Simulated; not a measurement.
## Quasiparticle gap of InSe (layers cut from the bulk crystal)

Wanted: the gap of InSe (layers cut from the bulk crystal) with a many-body correction, and the time that it takes.

Method: PBE, then G0W0 on it, plane waves, PAW.

## 1. The starting structure

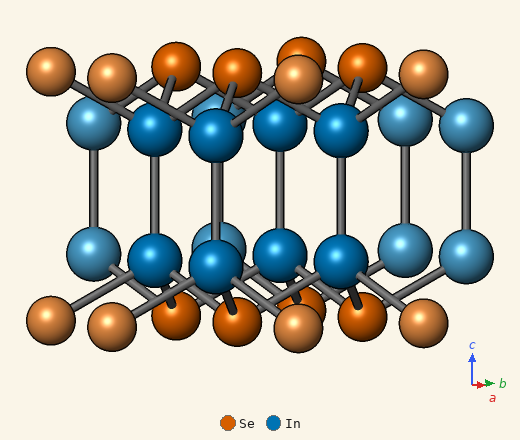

The starting structure, seen from the side, with the c axis up (selenium orange, indium blue). 2×2×1 cells are drawn. Some periodic images of atoms are drawn too.

The cell holds 4 atoms: 2 Se and 2 In. Its edges and angles: a = 4.047 Å, b = 4.047 Å, c = 37.800 Å, α = 90.0°, β = 90.0°, γ = 120.0°. It derives from InSe. Vacuum lies along c.

The start is a generated structure, not a measured one. At the settings of the band run the largest force is still 0.07 eV/Å. The default PAW set here is soft_1. Its files were made with PBE. The Coulomb interaction is cut off across the vacuum.

## 2. Relaxation

The structure is relaxed first.

This step: DFT, PBE-D3(BJ), plane waves, PAW.

input.yaml reads:

```yaml
crystal:
  lattice:
    - [4.0473293151, 0.0, 0.0]
    - [-2.0236646575, 3.5050900044, 0.0]
    - [0.0, 0.0, 37.8]
  atoms:
    - { symbol: Se, position: [0.33333333, 0.66666666, 0.4297975616] }
    - { symbol: In, position: [0.66666667, 0.33333334, 0.46304079] }
    - { symbol: In, position: [0.66666667, 0.33333334, 0.53695921] }
    - { symbol: Se, position: [0.33333333, 0.66666666, 0.5702024384] }
  periodic: [true, true, false]
kpoints:
  mp_grid: { grid: [6, 6, 1] }
hamiltonian:
  xc: pbe
  dispersion: d3bj
  pseudopotentials: { kind: paw, paw: { folder: "./paw" } }
scf:
  occupations: { method: fermi_dirac, width: 0.02 }
relax:
  f_tol: 0.01
  max_steps: 100
  cell: {}
```

Started as:

```
$ dft run input.yaml --threads 3 --pin off --max-ram 92160MiB --backend cuda --events-out ev --progress --plain --runs-dir out --devices 1 --max-vram 13GiB
```

Numbers of over 12 decimals in the logs are rounded to 6 here.

Output:

```text
GPUs: using 1 of 1 available (devices: 1).
Engine: dft, x86_64-unknown-linux-gnu
Pseudopotentials: kind: paw
Pseudopotential: Se, paw, valence charge 16, recommended cutoff 420 eV (normal), <dir>
Pseudopotential: In, paw, valence charge 13, recommended cutoff 420 eV (normal), <dir>
Functional definition: PBE
  parameter kappa = 0.804
  parameter beta = 0.066725
  exchange = pbe_x(kappa = kappa, mu = beta*pi^2/3)
  correlation = pbe_c(beta = beta)
device memory: the entry about to start is reckoned to put 4.5 GiB on a device that reports 73.9 GiB free (of which the cap on the GPU budget leaves the run 13.0 GiB)
GPU FFT provider: cuFFT
GPU libraries: cuBLAS 13.8.2, cuFFT 12.4.0, cuSOLVER 12.3.4
Crystal: 4 atoms, lattice volume = 536.240 Å³
Basis set: ecut = 420 eV, 10519 PW (Γ), exchange–correlation on 60×60×512 points (8 copies of the dense FFT grid, shifted against one another)
Bands: 35, of which v1, the nominal top of the filled ones, is band 29 counted from 1 (28 counted from 0)
Symmetry: 12 space group operations
Space group: P-6m2 (ITA 187), of the structure as read, at distance tolerance 8.1e-5 Å
k-points: 7 of 36 (time reversal used)
Non-local potential: Se, projectors of the file, l = 0: 2, l = 1: 2, l = 2: 3, l = 3: 1
Non-local potential: In, projectors of the file, l = 0: 2, l = 1: 2, l = 2: 2, l = 3: 1
PAW form: soft (Blöchl's): semilocal exchange-correlation on the pseudo side does not see the compensation charge
PAW one-centre angular grid: Se, 590 points (default); XC on 64 Gauss nodes
PAW one-centre angular grid: In, 590 points (default); XC on 64 Gauss nodes
Initial density: superposition of atomic densities (neutral atoms: chi_scale 0, normalization atom)
Initial wavefunctions: pseudopotential atomic-orbital guess
GPU buffer pool allocated for 230400 grid points (all kernels)
GPU transforms: local potential and band sums: pruned to the plane-wave sphere, on 27×27×256
Functional: x = pbe(κ = 0.804, μ = 0.219515), c = pbe(β = 0.066725)
SCF iter   1: F=—  HF=-22137.420321 eV  |F-HF|=—  |Δ(HF+E_count)|=         —  Δρ=1.38e-2  dr2=1.94e0  ethr=3.10e-3  ⟨swp⟩=14.6  Hψ=1480  notcnv=0
preconditioner: auto → Resta (q_TF=auto, 1.883 Å⁻¹)  ε∞=1.5  [insulator: Δε(μ)=1.591 eV  Ē_g=13.583 eV  σ=0.020 eV  W_gap=1.00  n_scr=64 (ndim 8)  ℏωp=9.9 eV  f_vac=0.758  D(μ)=0.00/eV (n_scr^D=0)  ε∞_Penn≈1.5  vacuum switching on, ρ_ref=1.3e-2 e/Å³]
SCF iter   2: F=—  HF=-22137.053117 eV  |F-HF|=—  |Δ(HF+E_count)|=   3.67e-1  Δρ=7.15e-3  dr2=6.90e-1  ethr=3.10e-3  ⟨swp⟩=4.3  Hψ=505  notcnv=0  defer=9
SCF iter   3: F=—  HF=-22136.968505 eV  |F-HF|=—  |Δ(HF+E_count)|=   8.46e-2  Δρ=4.18e-3  dr2=1.50e-1  ethr=1.19e-3  ⟨swp⟩=4.0  Hψ=447  notcnv=0  defer=9
SCF iter   4: F=—  HF=-22136.957721 eV  |F-HF|=—  |Δ(HF+E_count)|=   1.08e-2  Δρ=1.89e-3  dr2=2.49e-2  ethr=2.59e-4  ⟨swp⟩=3.0  Hψ=386  notcnv=0  defer=9
SCF iter   5: F=—  HF=-22136.955952 eV  |F-HF|=—  |Δ(HF+E_count)|=   1.77e-3  Δρ=4.25e-4  dr2=1.03e-3  ethr=4.29e-5  ⟨swp⟩=3.0  Hψ=402  notcnv=0  defer=9
SCF iter   6: F=—  HF=-22136.956185 eV  |F-HF|=—  |Δ(HF+E_count)|=   2.33e-4  Δρ=1.06e-4  dr2=4.90e-5  ethr=1.78e-6  ⟨swp⟩=3.6  Hψ=550  notcnv=0  defer=9
SCF iter   7: F=—  HF=-22136.956365 eV  |F-HF|=—  |Δ(HF+E_count)|=   1.80e-4  Δρ=3.38e-5  dr2=3.87e-6  ethr=8.45e-8  ⟨swp⟩=2.9  Hψ=402  notcnv=0  defer=9
SCF iter   8: F=—  HF=-22136.956371 eV  |F-HF|=—  |Δ(HF+E_count)|=   5.23e-6  Δρ=4.03e-6  dr2=9.19e-8  ethr=1.72e-10  ⟨swp⟩=5.0  Hψ=1468  notcnv=0
SCF iter   9: F=-22136.956371 eV  HF=-22136.956371 eV  |F-HF|=1.75e-9  |Δ(HF+E_count)|=   2.49e-8  Δρ=2.21e-6  dr2=2.37e-8  ethr=1.58e-10  ⟨swp⟩=5.0  Hψ=915  notcnv=0
SCF 1 converged in 9 iterations: F = -22136.956371 eV  dr2 = 2.37e-8
  greatest PAW one-centre occupation: 1.000 electrons in one spin orbital (limit 2), on the Se atom at site 3 (counted from 0), in its partial waves of l = 2
relax step   1: F+E_penalty+E_count = -22136.95637053 eV  Δ(F+E_penalty+E_count) = +0.000e0 eV  max|allowed force component| = 1.750e-1 eV/Å  Δτ_max = 0.0000 Å  P = +0.142 N/m  Ω = 536.240 Å³  fix = [c, alpha, beta]  reactions: c +0.000 N/m  (9 SCF iters, dr2 threshold 1.00e-7 eV, accepted)
[...]
relax step   2: F+E_penalty+E_count = -22136.95086115 eV  Δ(F+E_penalty+E_count) = +5.509e-3 eV  max|allowed force component| = 2.745e-1 eV/Å  Δτ_max = 0.0825 Å  P = -0.671 N/m  Ω = 531.447 Å³  energy of the carried Pulay correction = +1.190e-4 eV  fix = [c, alpha, beta]  (6 SCF iters, dr2 threshold 4.00e-7 eV, rejected (line search))
[...]
relax step   3: F+E_penalty+E_count = -22136.96235903 eV  Δ(F+E_penalty+E_count) = -5.989e-3 eV  max|allowed force component| = 1.267e-2 eV/Å  Δτ_max = 0.0343 Å  P = -0.119 N/m  Ω = 532.951 Å³  energy of the carried Pulay correction = +8.145e-5 eV  fix = [c, alpha, beta]  reactions: c -0.000 N/m  (9 SCF iters, accepted)
[...]
relax step   4: F+E_penalty+E_count = -22136.96248076 eV  Δ(F+E_penalty+E_count) = -1.217e-4 eV  max|allowed force component| = 1.364e-2 eV/Å  Δτ_max = 0.0047 Å  P = -0.056 N/m  Ω = 531.974 Å³  energy of the carried Pulay correction = +1.058e-4 eV  fix = [c, alpha, beta]  reactions: c -0.000 N/m  (6 SCF iters, dr2 threshold 1.50e-8 eV, accepted)
[...]
relax step   5: F+E_penalty+E_count = -22136.96256554 eV  Δ(F+E_penalty+E_count) = -8.478e-5 eV  max|allowed force component| = 1.557e-3 eV/Å  Δτ_max = 0.0020 Å  P = +0.000 N/m  Ω = 531.211 Å³  energy of the carried Pulay correction = +1.249e-4 eV  fix = [c, alpha, beta]  reactions: c +0.000 N/m  (5 SCF iters, dr2 threshold 1.16e-8 eV, accepted)
[...]
relax step   6: F+E_penalty+E_count = -22136.96243370 eV  Δ(F+E_penalty+E_count) = +1.318e-4 eV  max|allowed force component| = 1.505e-3 eV/Å  Δτ_max = 0.0000 Å  P = +0.000 N/m  Ω = 531.211 Å³  fix = [c, alpha, beta]  reactions: c +0.000 N/m  stress off target by 2.21e-4 N/m on what of the cell is left free  SCF on the basis re-selected at this cell (its energy is not comparable with the rows above)  (6 SCF iters)
basis re-selected at this cell: Δ(F+E_penalty+E_count) = +1.318e-4 eV, ΔP = -0.000 N/m vs the last step (what re-selecting the basis moved, of the pressure what is left beyond the Pulay correction that the steps carried, after the strain that the cell walked since its last selection, with what the two solves' SCF thresholds leave and, on support functions, any second-order correction that the steps lacked; it is no measure of the basis error at this ecutwfc). The dense FFT grid was sized anew with the basis: this SCF ran on 27×27×256 points, the steps before it on 30×30×256, so part of this shift can come from that change (see relax.cell in the input reference). [rest of the remark cut]
SCF converged after 6 iterations
Free energy (F): -22136.962434 eV
Harris-Foulkes:  -22136.962434 eV  (|F-HF|=8.37e-11)
Internal energy: -22136.962434 eV  (E = F + TS)
E sigma→0 (E₀):  -22136.962434 eV
Fermi energy:    -5.159832 eV
--- Per-component energies (eV) ---
  E_band       = -1634.480482
  E_kinetic    = 657.162614
  E_local      = -156772.083425  (includes V_loc(G=0)·N_el)
  E_nonlocal   = -54.362856
  E_hartree    = 77912.305038
  E_xc         = -455.128224
  E_vxc        = -358.158351  (∫ρ·V_xc dr)
  E_paw        = -12679.379144  (= ΣΔE_a)
  E_vpaw       = -931.648205  (= ΣTr[D̂ρ^β])
  E_aug_tail   = -0.000448  (compensation charges beyond the density's cutoff)
  E_ewald      = 69255.409248
  E_disp       = -0.885237  (pairwise vdW)
  E_smearing   = -0.000000  (= −TS)
  E_closure    = -0.000000  (closes the sum)
  Σ components = -22136.962434   (vs F -22136.962434, Δ=0.00e0)
--- Forces (eV/Å), atoms counted from 1 ---
  atom   1  Se    -0.00000000    -0.00000000     0.00031382
  atom   2  In    -0.00000000     0.00000000    -0.00150487
  atom   3  In    -0.00000000     0.00000000     0.00150487
  atom   4  Se    -0.00000000    -0.00000000    -0.00031382
  max |Σ_I F_I| component: 3.06e-17 eV/Å
--- 2D stress c σ (N/m, compression-positive) ---
        0.000221       0.000000       0.000000
        0.000000       0.000221       0.000000
        0.000000       0.000000       0.000000
  P = ½ c Tr σ = 0.0002 N/m
--- Band table (eV; the first three rows and the last of 7) ---
  k-point 0: bands = [... 25 lower, -6.4382, -6.3646, -6.3646, -6.0586, -4.3656, -3.1482, -0.9147 (-0.9147°), -0.9147 (-0.9147°), ... 2 higher]
  k-point 1: bands = [... 25 lower, -7.3831, -6.7433, -6.6354, -5.9901, -3.4513, -2.4830, -1.5791 (-1.5791°), -0.7132 (-0.7132°), ... 2 higher]
  k-point 2: bands = [... 25 lower, -7.6801, -7.2546, -7.0966, -6.3294, -3.4732, -3.3497, -1.4473, -1.1609, ... 2 higher]
  k-point 6: bands = [... 25 lower, -8.7165, -7.7047, -7.2468, -7.0581, -3.4145, -2.8806, -1.9436, -0.9341, ... 2 higher]
  ° read free of the cell's end (the report's vacuum.weakly_bound_levels)
--- Relaxed structure (5 steps of the walk, 4 accepted, 1 SCFs on fresh bases) ---
  F+E_penalty+E_count = -22136.96243370 eV   max|allowed force component| = 1.505e-3 eV/Å   (the final SCF, on the basis selected at the relaxed cell)
  cell:  # Å, volume = 531.2108 Å³
    - [4.028304, -2.8731765934830633e-11, 0.0]
    - [-2.014152, 3.488613, 0.0]
    - [0.0, 0.0, 37.8]
  atoms:
    - { symbol: Se, position: [0.333333, 0.666667, 0.428795] }
    - { symbol: In, position: [0.666667, 0.333333, 0.463038] }
    - { symbol: In, position: [0.666667, 0.333333, 0.536962] }
    - { symbol: Se, position: [0.333333, 0.666667, 0.571205] }
```

It took 17 s on 1 × NVIDIA H100 80GB HBM3 (shared by 6 runs) with 3 threads of AMD EPYC 7R13 (Zen 3), shared host; peak memory 1.1 GiB.

Relaxation path:

| step | energy less that of the first step (eV) | largest force component (eV/Å) | volume (Å³) |
| --- | --- | --- | --- |
| 1 | 0.0000 | 0.1750 | 536.24 |
| 2 | 0.0055 | 0.2745 | 531.45 |
| 3 | -0.0060 | 0.0127 | 532.95 |
| 4 | -0.0061 | 0.0136 | 531.97 |
| 5 | -0.0062 | 0.0016 | 531.21 |
| 6* | -0.0061 | 0.0015 | 531.21 |

Relaxation steps marked * repeat the geometry before them on a plane-wave basis chosen anew for their cell, so energy and pressure can jump there. Relaxation step 2 was tried and not accepted.

The run keeps the 12 symmetry operations that it works with, so distortions that break them were not tested.

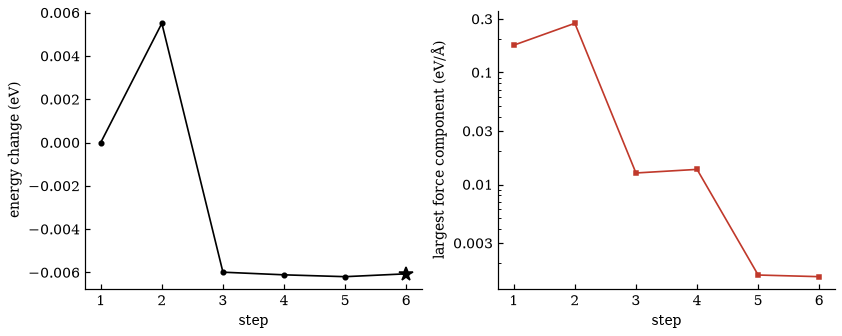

Energy and largest force along the relaxation. Stars mark steps on a basis chosen anew.

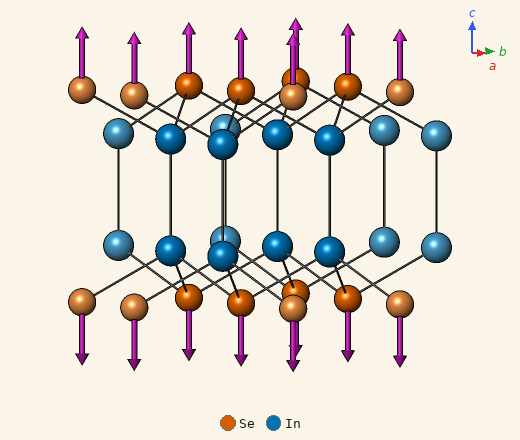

Displacements in the relaxation, exaggerated, measured against the changing cell; the longest in the cell stands for 0.04 Å. 2×2×1 cells are drawn. Some periodic images of atoms are drawn too.

| cell as run | before | after | change |
| --- | --- | --- | --- |
| a (Å) | 4.047 | 4.028 | -0.5 % |
| b (Å) | 4.047 | 4.028 | -0.5 % |

The atoms that moved most (Å, along periodic axes as changes of fractional coordinates times the final cell, across vacuum about the mean position):

| atom | dx | dy | dz | length |
| --- | --- | --- | --- | --- |
| Se1 | 0.000 | 0.000 | -0.038 | 0.038 |
| Se4 | 0.000 | 0.000 | 0.038 | 0.038 |

The relaxed structure:

```xyz
4
Lattice="4.0283 0.0000 0.0000 -2.0142 3.4886 0.0000 0.0000 0.0000 37.8000" Properties=species:S:1:pos:R:3
Se    0.0000    2.3257   16.2084
In    2.0142    1.1629   17.5028
In    2.0142    1.1629   20.2972
Se    0.0000    2.3257   21.5916
```

The program's warnings for this run: band table not solved further.

## 3. The PBE band structure

Levels along a band path and on the mesh show where this functional puts the band edges.

This step: DFT, PBE, plane waves, PAW.

The cell differs from the one that the last finished run ended in (c 37.800 → 34.000 Å).

input.yaml reads:

```yaml
crystal:
  lattice:
    - [4.0283038166, 0.0, 0.0]
    - [-2.0141519083, 3.4886134394, 0.0]
    - [0.0, 0.0, 34.0]
  atoms:
    - { symbol: Se, position: [0.3333333333, 0.6666666667, 0.4208363843] }
    - { symbol: In, position: [0.6666666667, 0.3333333333, 0.4589065086] }
    - { symbol: In, position: [0.6666666667, 0.3333333333, 0.5410934914] }
    - { symbol: Se, position: [0.3333333333, 0.6666666667, 0.5791636157] }
  periodic: [true, true, false]
kpoints:
  mp_grid: { grid: [6, 6, 1] }
  band_path:
    path:
      - [0, 0, 0]
      - [0.5, 0, 0]
      - [0.3333333333333, 0.3333333333333, 0]
      - [0, 0, 0]
    npoints: 10
hamiltonian:
  xc: pbe
  pseudopotentials: { kind: paw, paw: { folder: "./paw" } }
scf:
  occupations: { method: fermi_dirac, width: 0.02 }
  n_extra_bands: 5
output:
  eigenvalues: true
  forces: true
  stress: true
  write_density: true
  write_potential: true
  elf: true
  volumetric_format: npy
```

Output:

```text
[...]
GPUs: using 1 of 1 available (devices: 1).
[...]
GPU FFT provider: cuFFT
GPU libraries: cuBLAS 13.8.2, cuFFT 12.4.0, cuSOLVER 12.3.4
Crystal: 4 atoms, lattice volume = 477.809 Å³
Basis set: ecut = 420 eV, 9353 PW (Γ), exchange–correlation on 54×54×480 points (8 copies of the dense FFT grid, shifted against one another)
Bands: 34, of which v1, the nominal top of the filled ones, is band 29 counted from 1 (28 counted from 0)
Symmetry: 12 space group operations
[...]
k-points: 7 of 36 (time reversal used)
[...]
GPU buffer pool allocated for 174960 grid points (all kernels)
[...]
SCF iter   1: F=—  HF=-22136.544026 eV  |F-HF|=—  |Δ(HF+E_count)|=         —  Δρ=1.46e-2  dr2=1.98e0  ethr=3.10e-3  ⟨swp⟩=14.0  Hψ=1354  notcnv=0
[...]
SCF iter   9: F=-22136.077201 eV  HF=-22136.077201 eV  |F-HF|=5.05e-8  |Δ(HF+E_count)|=   5.39e-7  Δρ=3.85e-6  dr2=3.89e-8  ethr=1.72e-10  ⟨swp⟩=21.7  Hψ=2831  notcnv=0
SCF 1 converged in 9 iterations: F = -22136.077201 eV  dr2 = 3.89e-8
[...]
NSCF: frozen V_eff on 31 k-points
WARN: The output density's exchange-correlation potential varies sharply where the density is thin. Do not read a vacuum level from v_tot or v_xc, or from such a field of the output density. On a cell that repeats whose density bears no net charge and no dipole along the vacuum's axis use v_es (v_loc + v_h of the components); under efield.dipole_correction with no amplitude use v_es + v_field, which holds any externa [...]
SCF converged after 9 iterations
Free energy (F): -22136.077201 eV
[...]
Internal energy: -22136.077201 eV  (E = F + TS)
E sigma→0 (E₀):  -22136.077201 eV
Fermi energy:    -5.159811 eV
[...]
--- Forces (eV/Å), atoms counted from 1 ---
  atom   1  Se    -0.00000000    -0.00000000    -0.07313143
  atom   2  In     0.00000000     0.00000000    -0.06070126
  atom   3  In     0.00000000     0.00000000     0.06070126
  atom   4  Se    -0.00000000    -0.00000000     0.07313143
  max |Σ_I F_I| component: 3.98e-17 eV/Å
--- 2D stress c σ (N/m, compression-positive) ---
        1.101733      -0.000000       0.000000
       -0.000000       1.101733       0.000000
        0.000000       0.000000       0.000000
  P = ½ c Tr σ = 1.1017 N/m
--- Band table (eV; the first three rows and the last of 7) ---
  k-point 0: bands = [... 25 lower, -6.4382, -6.3646, -6.3646, -6.0586, -4.3656, -3.1482, -0.9146, -0.9146, ... 1 higher]
  k-point 1: bands = [... 25 lower, -7.3831, -6.7433, -6.6354, -5.9900, -3.4513, -2.4829, -1.5791 (-1.5791°), -0.7131, ... 1 higher]
  k-point 2: bands = [... 25 lower, -7.6801, -7.2545, -7.0966, -6.3294, -3.4732, -3.3496, -1.4472, -1.1609, ... 1 higher]
  k-point 6: bands = [... 25 lower, -8.7165, -7.7046, -7.2468, -7.0580, -3.4145, -2.8806, -1.9436, -0.9341, ... 1 higher]
  ° read free of the cell's end (the report's vacuum.weakly_bound_levels)
```

Elapsed: 25 s, on 1 × NVIDIA H100 80GB HBM3 (shared by 6 runs) with 3 threads; peak memory 1.1 GiB; 5.5 s of CPU time.

Numbers from this step:

```yaml
filled_bands: 29
gap: 1.622 eV
valence_top_at: k = (0.100, 0.100, 0.000)
conduction_bottom_at: Γ
least_direct_gap: 1.693 eV
cell_height: 34 Å
thickness_between_outer_atoms: 5.383 Å
ionisation_potential_top_face: 5.987 eV
electron_affinity_top_face: 4.366 eV
```

Over mesh and path the gap is 1.622 eV, from k = (0.100, 0.100, 0.000) to k = Γ. The least direct gap found is 1.693 eV, at k = Γ. On the 6×6×1 mesh alone the same run gives 1.624 eV, so that mesh misses an edge of PBE: 1.624 − 1.622 = +0.002 eV. The program's warnings for this run: xc potential rough in thin density.

Electronic bands along the path, in eV, zero at the top of the highest nominally filled band:

| point | band 26 | band 27 | band 28 | band 29 | band 30 | band 31 | band 32 | band 33 |
| --- | --- | --- | --- | --- | --- | --- | --- | --- |
| Γ | -0.45 | -0.38 | -0.38 | -0.07 | 1.62 | 2.84 | 5.07 | 5.07 |
| M | -1.53 | -1.49 | -1.31 | -0.92 | 2.32 | 2.33 | 4.22 | 4.54 |
| K | -2.73 | -1.72 | -1.26 | -1.07 | 2.57 | 3.11 | 4.04 | 5.05 |
| Γ | -0.45 | -0.38 | -0.38 | -0.07 | 1.62 | 2.84 | 5.07 | 5.07 |

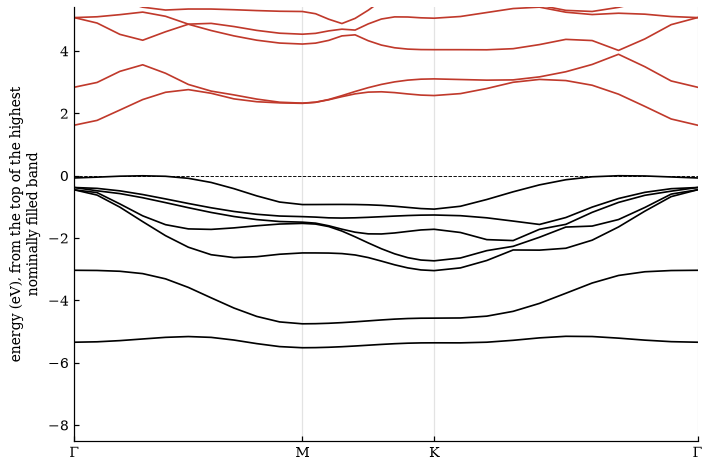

Electronic bands along the path; lines of filled and empty bands in two colours.

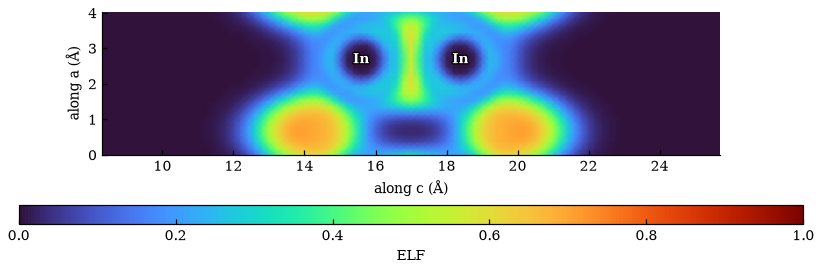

ELF in the ca plane at fractional y = 0.333, with atoms of In within 0.2 Å of it. It is the smooth field of the valence electrons, not physical close to the nuclei. The far vacuum is left out of the map.

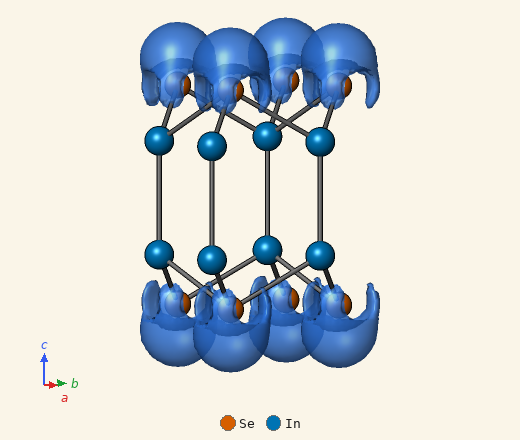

Surface of ELF = 0.79. 2×2×1 cells are drawn.

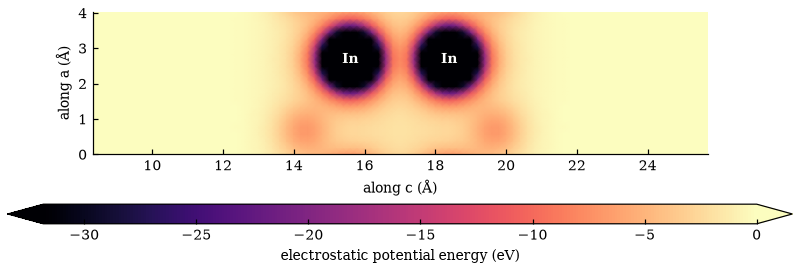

Electrostatic potential energy in the ca plane at fractional y = 0.333, with atoms of In within 0.2 Å of it. With pseudopotentials it is smooth inside the atoms' cores, unlike the true potential. The far vacuum is left out of the map.

(Part 1 of 2 ends here.)

[Paths, hosts, dates, memory and timing lines, banners, echoed tables and standing remarks are left out of the program output.]

[Logs are printed without paths, hosts, clocks, repeated set-up lines and the standing remarks that a program may print on its own settings, such as how far it seeks lower states.]

[Runs of the session that timed out or met a known fault of the program may be left out.]

[Cells called generated may have been cut or substituted from an entry of the Crystallography Open Database or the Materials Project.]

[Hosts, paths, dates, database ids (printed as entryN), source tags and the programs' standing remarks are cut or masked in the printed files.]
